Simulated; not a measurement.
## Run report: La2NiO4, single-point calculation (part 1 of 2)

La2NiO4 (Cm, 7 atoms in the cell), computed with DFT r2SCAN, scalar-relativistic, plane waves, PAW, spin-polarised.

The structure derives from an entry of the Crystallography Open Database. Figures and captions count atoms from 1; the log counts them from 0 in places.

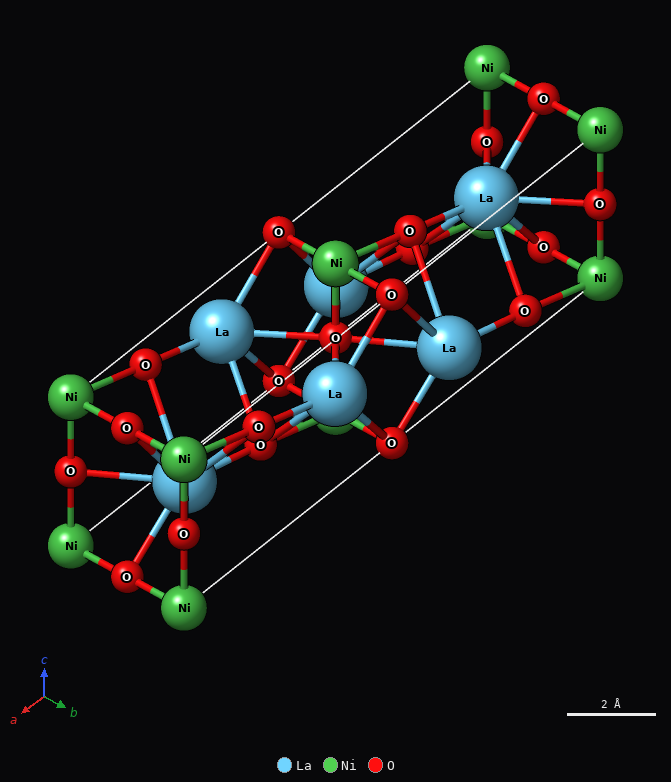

**Figure 1.** The structure as given in the input (ball-and-stick view of the cell 2 times as large as that of the calculation, set on its symmetry axes, seen at an oblique angle). An atom can appear more than once, as a periodic image.

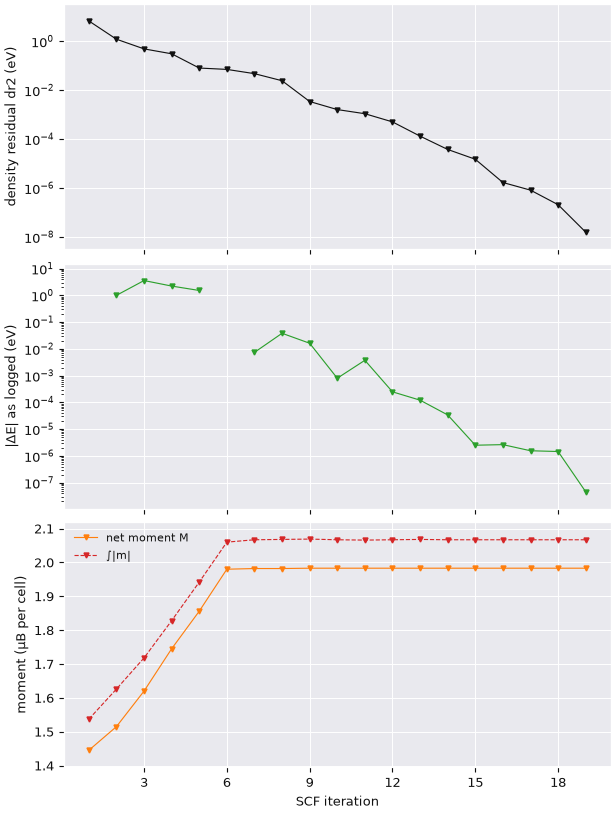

**Figure 2.** Convergence of the self-consistent field: density residual dr2, size of the energy change and magnetic moment against the SCF iteration. The residual falls at every step. The net moment goes from 1.4 to 2.0 μB per cell.

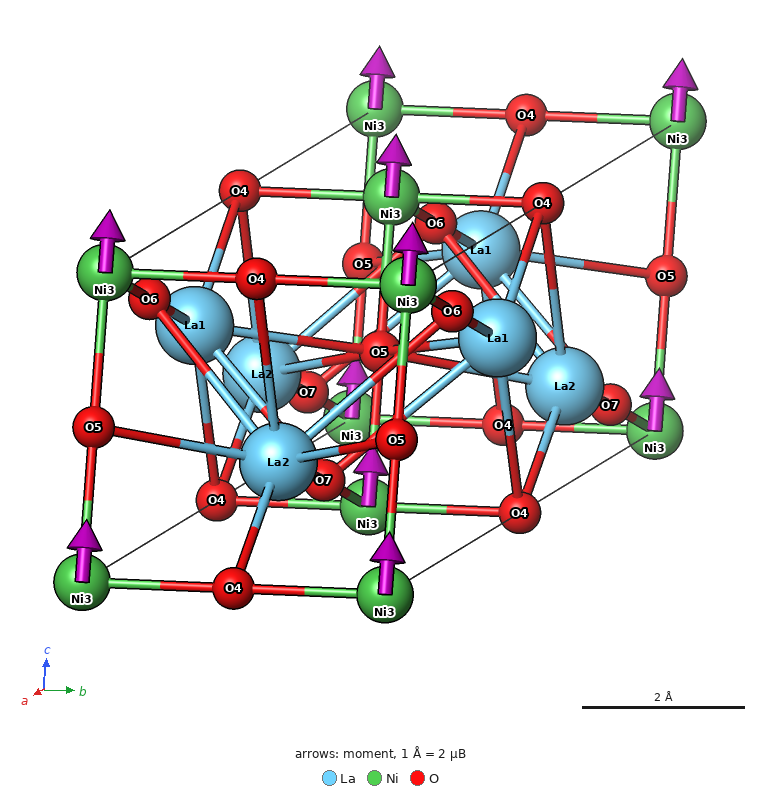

**Figure 3.** Magnetic moments of the sites as pink arrows (ball-and-stick view of the cell 2 times as large as that of the calculation, set on its symmetry axes, seen slightly off an axis; atoms are numbered from 1 in the order of the input); small moments hardly show. The run is collinear, so the axis drawn is arbitrary. Site moments: Ni3 (1.60 μB); O4, O5 (0.09 μB); O6, O7 (0.07 μB). They are counted near the atoms and needn't add up to the moment of the cell.

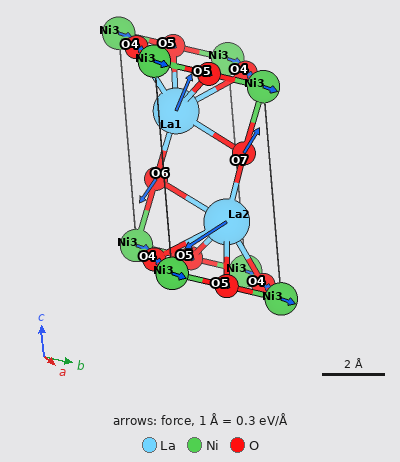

**Figure 4.** Forces on the atoms as blue arrows (ball-and-stick view of the cell of the calculation, seen slightly off an axis; atoms are numbered from 1 in the order of the input). The largest act on La2 (0.50 eV/Å); La1 (0.40 eV/Å); O6, O7 (0.30 eV/Å); Ni3 (0.16 eV/Å). The geometry is not a stationary point of this energy.

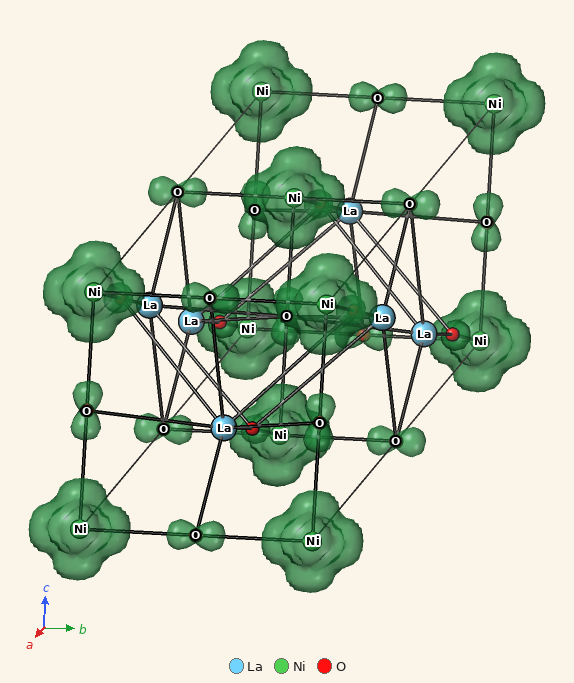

**Figure 5.** Isosurface of the spin density (up minus down) at +0.15 e/Å³ (green), seen slightly off an axis. Sticks mark near contacts. The outline is the cell set on symmetry axes. The cell of the calculation (7 atoms) carries 2.0 μB net. The fields are those of the smooth PAW valence density.

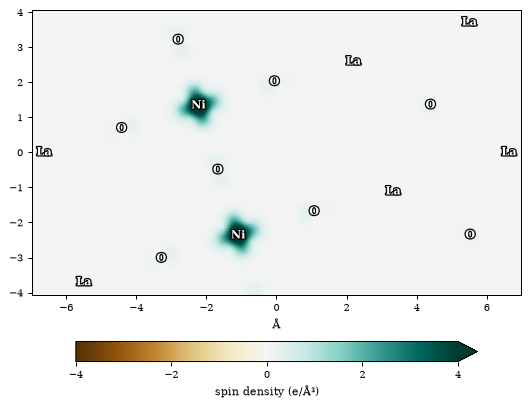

**Figure 6.** Spin density on the (010) plane of the conventional cell. Atoms in the plane: La, Ni and O. The cell of the calculation (7 atoms) carries 2.0 μB net.

These pictures come from the run below.

Input file:
```yaml
crystal:
  lattice:
    - [0.0, -3.876, 0.0]
    - [3.876, 0.0, 0.0]
    - [-1.938, 1.938, 6.3415]
  atoms:
    - { symbol: La, position: [0.3625, 0.3625, 0.725] }
    - { symbol: La, position: [0.6375, 0.6632997936, 0.275] }
    - { symbol: Ni, position: [0.0, 0.0, 0.0], spin: 1.6 }
    - { symbol: O, position: [0.5, 0.0, 0.0], spin: 0.09 }
    - { symbol: O, position: [0.0, 0.5, 0.0], spin: 0.09 }
    - { symbol: O, position: [0.1797, 0.1797, 0.3594], spin: 0.07 }
    - { symbol: O, position: [0.8203, 0.8203, 0.6406], spin: 0.07 }
magnetization:
  spin_polarized: true
basis:
  ecutwfc: 500
  fft_grid_basis: typed
kpoints:
  mp_grid: { grid: [8, 8, 8] }
hamiltonian:
  xc: r2scan
  pseudopotentials: { kind: paw }
scf:
  occupations: { method: gaussian, width: 0.05 }
output:
  forces: true
  stress: true
  eigenvalues: true
  bader: true
  write_density: true
  volumetric_format: npy
  populations: true
```

Command:
```bash
dft run input.yaml --threads 2 --pin off --max-ram 4096MiB --backend cpu --events-out ev --progress --plain --runs-dir out
```

Output:
```
La: projections on atomic orbitals take those of the free atom [Kr 4d10] 4f0 5s2 5p6 5d1 6s2, of charge +0.00 (hamiltonian.pseudopotentials.projection_atoms); the dataset's partial waves leave at most 1.9e-5 of an orbital's norm unspanned inside its sphere
Engine: dft, aarch64-unknown-linux-gnu
Pseudopotentials: kind: paw
Pseudopotential: La, paw, valence charge 11, recommended cutoff 500 eV (meta_gga), La.paw
Pseudopotential: Ni, paw, valence charge 18, recommended cutoff 500 eV (meta_gga), Ni.paw
Pseudopotential: O, paw, valence charge 6, recommended cutoff 500 eV (meta_gga), O.paw
Functional definition: r2SCAN
  parameter k0 = 0.174
  parameter k1 = 0.065
  parameter a1 = 4.9479
  exchange = r2scan_x(k0 = k0, k1 = k1, a1 = a1)
  correlation = r2scan_c
Crystal: 7 atoms, lattice volume = 95.271 Å³
Basis set: ecut = 500 eV, 2387 PW (Γ), exchange–correlation on 120×120×216 points (64 copies of the dense FFT grid, shifted against one another)
Bands: 40, of which v1, the nominal top of the filled ones, is band 32 counted from 1 (31 counted from 0)
Symmetry: 2 space group operations
Space group: Cm (ITA 8), of the structure as read, at distance tolerance 4.6e-5 Å
Magnetic group: BNS 8.32 (UNI 39), of the structure as read, at distance tolerance 4.6e-5 Å
k-points: 150 of 512 (time reversal used)
Non-local potential: La, projectors of the file, l = 0: 3, l = 1: 2, l = 2: 2, l = 3: 3
Non-local potential: Ni, projectors of the file, l = 0: 3, l = 1: 2, l = 2: 3, l = 3: 1
Non-local potential: O, projectors of the file, l = 0: 2, l = 1: 2, l = 2: 1
PAW form: soft (Blöchl's): semilocal exchange-correlation on the pseudo side does not see the compensation charge
PAW frozen core: La, regenerated for the run's functional (the file was generated under x = pbe(κ = 0.804, μ = 0.2195149727645171), c = pbe(β = 0.06672455060314922))
PAW frozen core: Ni, regenerated for the run's functional (the file was generated under x = pbe(κ = 0.804, μ = 0.2195149727645171), c = pbe(β = 0.06672455060314922))
PAW frozen core: O, regenerated for the run's functional (the file was generated under x = pbe(κ = 0.804, μ = 0.2195149727645171), c = pbe(β = 0.06672455060314922))
PAW one-centre angular grid: La, 974 points (default); XC on 160 Gauss nodes
PAW one-centre angular grid: Ni, 590 points (default); XC on 160 Gauss nodes
PAW one-centre angular grid: O, 302 points (default); XC on 160 Gauss nodes
Initial density: superposition of atomic densities (chi_scale 0.1, normalization cell, long waves kept (reshape's long-wave potential 0.05 eV rms))
Starting moments: Σ|m| = 1.92 μB on 5 of 7 sites
Initial wavefunctions: pseudopotential atomic-orbital guess
Functional: x = r2scan, c = r2scan; τ floored in thin density (d = 2e-4 eV/Å³)
```

Time and hardware: the run behind this (7 atoms in its input) took 9.8 min of wall time on 2 threads of Arm Neoverse N1, with a peak memory of 1.3 GiB. The host was shared with other jobs. The program was a development build.
